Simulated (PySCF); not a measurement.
**Xe: the SCF solver's settings**

The same problem is solved with other solver options, one edit a run.

Computed with PySCF 2.14.0. Level: method and basis as typed in the scripts.

5 further runs of the same task are left out: 1 for a known fault of the program, 4 that didn't finish.

## (1) The atom

Xe: 1 atom, charge 0, spin multiplicity 1.

## (2) The run that the others are compared with

Contents of input.py:

```python
from pyscf import gto, dft

mol = gto.M(
    atom='Xe 0 0 0',
    basis='sapporo-dkh3-dzp-2012',
    charge=0,
    spin=0,
    verbose=4,
)
mf = dft.RKS(mol, xc='scan')
mf = mf.sfx2c1e()
mf.kernel()
mf.stability(internal=True, external=True)
mf.dip_moment()
print('orbital energies (hartree):', mf.mo_energy[..., max(0, mol.nelec[1]-3):mol.nelec[0]+3].round(4))
```

Command:

```sh
$ OMP_NUM_THREADS=1 python input.py
```

The log of this run is left out.

In short: E(SCF) = -7446.696134 Eh, 5 cycles, internal stable; real -> complex stable; RHF/RKS -> UHF/UKS stable.

## (3) Level shift -0.2 hartree

Edit 1 changes level shift: none → -0.2 hartree.

input.py, as its differences from that of step 2:

```diff
@@ -11,2 +11,3 @@
 mf = mf.sfx2c1e()
+mf.level_shift = -0.2
 mf.kernel()
```

Command:

```sh
$ OMP_NUM_THREADS=1 python input.py
```

What it wrote, shortened:

```text
[lines on the frontier levels of each cycle are left out]
PySCF version 2.14.0

[INPUT] verbose = 4
[INPUT] num. atoms = 1
[INPUT] num. electrons = 54
[INPUT] charge = 0
[INPUT] spin (= nelec alpha-beta = 2S) = 0
[INPUT] symmetry False subgroup None
[INPUT] Mole.unit = angstrom
[INPUT] Symbol           X                Y                Z      unit          X                Y                Z       unit  Magmom
[INPUT]  1 Xe     0.000000000000   0.000000000000   0.000000000000 AA    0.000000000000   0.000000000000   0.000000000000 Bohr   0.0

nuclear repulsion = 0
number of shells = 18
number of NR pGTOs = 151
number of NR cGTOs = 52
basis = sapporo-dkh3-dzp-2012
ecp = {}

******** <class 'pyscf.x2c.sfx2c1e.sfX2C1eRKS'> ********
method = sfX2C1eRKS
initial guess = minao
damping factor = 0
level_shift factor = -0.2
DIIS = <class 'pyscf.scf.diis.CDIIS'>
diis_start_cycle = 1
diis_space = 8
diis_damp = 0
SCF conv_tol = 1e-09
SCF conv_tol_grad = None
SCF max_cycles = 50
direct_scf = True
direct_scf_tol = 1e-13
XC library pyscf.dft.libxc version 7.0.0
    S. Lehtola, C. Steigemann, M. J.T. Oliveira, and M. A.L. Marques.,  SoftwareX 7, 1–5 (2018)
XC functionals = scan
    J. Sun, A. Ruzsinszky, and J. P. Perdew.,  Phys. Rev. Lett. 115, 036402 (2015)
    J. Sun, A. Ruzsinszky, and J. P. Perdew.,  Phys. Rev. Lett. 115, 036402 (2015)
radial grids:
    Treutler-Ahlrichs [JCP 102, 346 (1995); DOI:10.1063/1.469408] (M4) radial grids

becke partition: Becke, JCP 88, 2547 (1988); DOI:10.1063/1.454033
pruning grids: <function nwchem_prune>
grids dens level: 3
symmetrized grids: False
atomic radii adjust function: <function treutler_atomic_radii_adjust>
small_rho_cutoff = 0

******** <class 'pyscf.x2c.sfx2c1e.SpinFreeX2CHelper'> ********
approx = 1e
xuncontract = 1
Set gradient conv threshold to 3.16228e-05
Initial guess from minao.
tot grids = 19888
init E= -7446.66293636881
cycle= 1 E= -7446.69437664227  delta_E= -0.0314  |g|= 0.122  |ddm|= 0.43
cycle= 2 E= -7446.69233533061  delta_E= 0.00204  |g|= 0.157  |ddm|= 0.435
cycle= 3 E= -7446.69504986971  delta_E= -0.00271  |g|= 0.0538  |ddm|= 0.429
cycle= 4 E= -7446.69567698306  delta_E= -0.000627  |g|= 0.031  |ddm|= 0.293
cycle= 5 E= -7446.69598067599  delta_E= -0.000304  |g|= 0.0176  |ddm|= 0.19
cycle= 6 E= -7446.69607891494  delta_E= -9.82e-05  |g|= 0.0104  |ddm|= 0.114
cycle= 7 E= -7446.69611498145  delta_E= -3.61e-05  |g|= 0.00617  |ddm|= 0.0686
cycle= 8 E= -7446.69612749955  delta_E= -1.25e-05  |g|= 0.00366  |ddm|= 0.0406
cycle= 9 E= -7446.69613196179  delta_E= -4.46e-06  |g|= 0.00218  |ddm|= 0.0243
cycle= 10 E= -7446.69613354535  delta_E= -1.58e-06  |g|= 0.0013  |ddm|= 0.0145
cycle= 11 E= -7446.69613410829  delta_E= -5.63e-07  |g|= 0.000775  |ddm|= 0.00862
cycle= 12 E= -7446.69613430799  delta_E= -2e-07  |g|= 0.000462  |ddm|= 0.00514
cycle= 13 E= -7446.69613437888  delta_E= -7.09e-08  |g|= 0.000275  |ddm|= 0.00306
cycle= 14 E= -7446.69613440406  delta_E= -2.52e-08  |g|= 0.000164  |ddm|= 0.00182
cycle= 15 E= -7446.696134413  delta_E= -8.94e-09  |g|= 9.77e-05  |ddm|= 0.00109
cycle= 16 E= -7446.69613441617  delta_E= -3.17e-09  |g|= 5.82e-05  |ddm|= 0.000648
cycle= 17 E= -7446.69613441731  delta_E= -1.14e-09  |g|= 3.47e-05  |ddm|= 0.000386
cycle= 18 E= -7446.6961344177  delta_E= -3.96e-10  |g|= 2.07e-05  |ddm|= 0.00023
Extra cycle  E= -7446.69613441785  delta_E= -1.42e-10  |g|= 2.31e-05  |ddm|= 0.000112
converged SCF energy = -7446.69613441785
rhf_internal: lowest eigs of H = [2.0082663  2.00826639 2.00826768]
<class 'pyscf.x2c.sfx2c1e.sfX2C1eRKS'> wavefunction is stable in the internal stability analysis

WARN: QR decomposition removed 1 vectors.

rhf_real2complex: lowest eigs of H = [0.53561923 0.53561923 0.53561923]
<class 'pyscf.x2c.sfx2c1e.sfX2C1eRKS'> wavefunction is stable in the real -> complex stability analysis
rhf_external: lowest eigs of H = [0.40112103 0.46340232 0.4634152 ]
<class 'pyscf.x2c.sfx2c1e.sfX2C1eRKS'> wavefunction is stable in the RHF/RKS -> UHF/UKS stability analysis
Dipole moment(X, Y, Z, Debye):  0.00000,  0.00000,  0.00000
orbital energies (hartree): [-0.3153 -0.3153 -0.3153  0.2203  0.2203  0.2203]
```

Run time: 12 s. Hardware: 1 thread of Arm Neoverse V1, shared host.

Outcome: E(SCF) = -7446.696134 Eh (no change), 18 cycles, internal stable; real -> complex stable; RHF/RKS -> UHF/UKS stable.

## (4) Second-order solver on

Edit 2 changes second-order solver: off → on.

input.py, as its differences from that of step 2:

```diff
@@ -11,2 +11,3 @@
 mf = mf.sfx2c1e()
+mf = mf.newton()
 mf.kernel()
```

Command:

```sh
$ OMP_NUM_THREADS=1 python input.py
```

What it wrote:

```text
[... 19 set-up lines left out, the same as in an earlier log ...]
******** <class 'pyscf.soscf.newton_ah.SecondOrdersfX2C1eRKS'> ********
method = SecondOrdersfX2C1eRKS
[... 2 set-up lines left out, the same as in an earlier log ...]
level_shift factor = 0
[... 27 set-up lines left out, the same as in an earlier log ...]
******** <class 'pyscf.x2c.sfx2c1e.sfX2C1eRKS'> Newton solver flags ********
SCF tol = 1e-09
conv_tol_grad = None
max. SCF cycles = 50
[... 2 set-up lines left out, the same as in an earlier log ...]
max_cycle_inner = 12
max_stepsize = 0.05
ah_start_tol = 1e+09
ah_level_shift = 0
ah_conv_tol = 1e-12
ah_lindep = 1e-14
ah_start_cycle = 1
ah_max_cycle = 40
ah_grad_trust_region = 2.5
kf_interval = 4
kf_trust_region = 5
canonicalization = True
Set conv_tol_grad to 3.16228e-05
[... 2 set-up lines left out, the same as in an earlier log ...]
Initial guess E= -7446.69563694603  |g|= 0.0957207
macro= 0  E= -7446.69613441792  delta_E= -0.000497472  |g|= 0.000655948  2 KF 7 JK
macro= 1  E= -7446.69613441792  delta_E= -2.72848e-12  |g|= 5.04488e-06  1 KF 2 JK
Canonicalize SCF orbitals
macro X = 2  E=-7446.69613441792  |g|= 5.04488e-06  total 4 KF 12 JK
converged SCF energy = -7446.69613441792
rhf_internal: lowest eigs of H = [2.00826292 2.00826337 2.00826358]
<class 'pyscf.soscf.newton_ah.SecondOrdersfX2C1eRKS'> wavefunction is stable in the internal stability analysis

WARN: Not enough eigenvectors (len(x0)=1, nroots=3)

rhf_real2complex: lowest eigs of H = [1.25116441]
<class 'pyscf.soscf.newton_ah.SecondOrdersfX2C1eRKS'> wavefunction is stable in the real -> complex stability analysis
rhf_external: lowest eigs of H = [0.4011209  0.4634023  0.46341458]
<class 'pyscf.soscf.newton_ah.SecondOrdersfX2C1eRKS'> wavefunction is stable in the RHF/RKS -> UHF/UKS stability analysis
Dipole moment(X, Y, Z, Debye):  0.00000,  0.00000,  0.00000
orbital energies (hartree): [-0.3153 -0.3153 -0.3153  0.2203  0.2203  0.2203]
```

Wall time 11 s (1 thread of Arm Neoverse V1, shared host).

This run: E(SCF) = -7446.696134 Eh (no change), 2 macro-iterations, internal stable; real -> complex stable; RHF/RKS -> UHF/UKS stable.

## (5) Convergence threshold 1e-05 hartree

Edit 3 changes convergence threshold: default → 1e-05 hartree.

input.py, as its differences from that of step 2:

```diff
@@ -11,2 +11,3 @@
 mf = mf.sfx2c1e()
+mf.conv_tol = 1e-05
 mf.kernel()
```

Command:

```sh
$ OMP_NUM_THREADS=1 python input.py
```

What it wrote, shortened:

```text
[... 28 set-up lines left out, the same as in an earlier log ...]
SCF conv_tol = 1e-05
[... 22 set-up lines left out, the same as in an earlier log ...]
Set gradient conv threshold to 0.00316228
[... 2 set-up lines left out, the same as in an earlier log ...]
init E= -7446.66293636881
cycle= 1 E= -7446.69563694603  delta_E= -0.0327  |g|= 0.0957  |ddm|= 0.296
cycle= 2 E= -7446.69573401725  delta_E= -9.71e-05  |g|= 0.0758  |ddm|= 0.118
cycle= 3 E= -7446.69613222884  delta_E= -0.000398  |g|= 0.00528  |ddm|= 0.0596
cycle= 4 E= -7446.69613441767  delta_E= -2.19e-06  |g|= 2.96e-05  |ddm|= 0.00412
Extra cycle  E= -7446.69613441788  delta_E= -2.14e-10  |g|= 1.76e-05  |ddm|= 0.000118
converged SCF energy = -7446.69613441788
rhf_internal: lowest eigs of H = [2.00826557 2.00826744 2.00826775]
<class 'pyscf.x2c.sfx2c1e.sfX2C1eRKS'> wavefunction is stable in the internal stability analysis

WARN: QR decomposition removed 1 vectors.

rhf_real2complex: lowest eigs of H = [0.53561895 0.53561895 0.53561895]
<class 'pyscf.x2c.sfx2c1e.sfX2C1eRKS'> wavefunction is stable in the real -> complex stability analysis
rhf_external: lowest eigs of H = [0.40112099 0.46340239 0.46341529]
<class 'pyscf.x2c.sfx2c1e.sfX2C1eRKS'> wavefunction is stable in the RHF/RKS -> UHF/UKS stability analysis
Dipole moment(X, Y, Z, Debye):  0.00000,  0.00000,  0.00000
orbital energies (hartree): [-0.3153 -0.3153 -0.3153  0.2203  0.2203  0.2203]
```

Wall time 9.3 s (1 thread of Arm Neoverse V1, shared host).

This run: E(SCF) = -7446.696134 Eh (no change), 4 cycles, internal stable; real -> complex stable; RHF/RKS -> UHF/UKS stable.

## (6) Comparison

```tsv
run	E(SCF) (hartree)	from base (eV)	cycles	gap (eV)	after the SCF
base	-7446.696134	0	5	14.57	stable
level shift -0.2 hartree	-7446.696134	0.0000	18	14.57	stable
second-order solver on	-7446.696134	0.0000	2 macro	14.57	stable
convergence threshold 1e-05 hartree	-7446.696134	0.0000	4	14.57	stable
```

Wall time on 1 thread of Arm Neoverse V1, shared host, start-up included: base 10 s; level shift -0.2 hartree 12 s; second-order solver on 11 s; convergence threshold 1e-05 hartree 9.3 s.

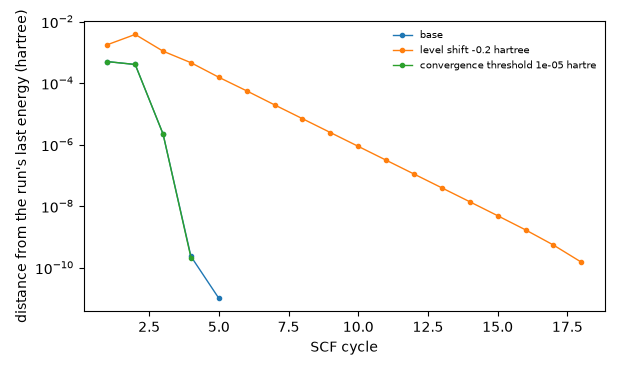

Convergence of the SCF energy, run by run.

What this shows: No change of the SCF energy comes from level shift -0.2 hartree or second-order solver on or convergence threshold 1e-05 hartree. The base needs 5 cycles and the run with level shift -0.2 hartree needs 18.
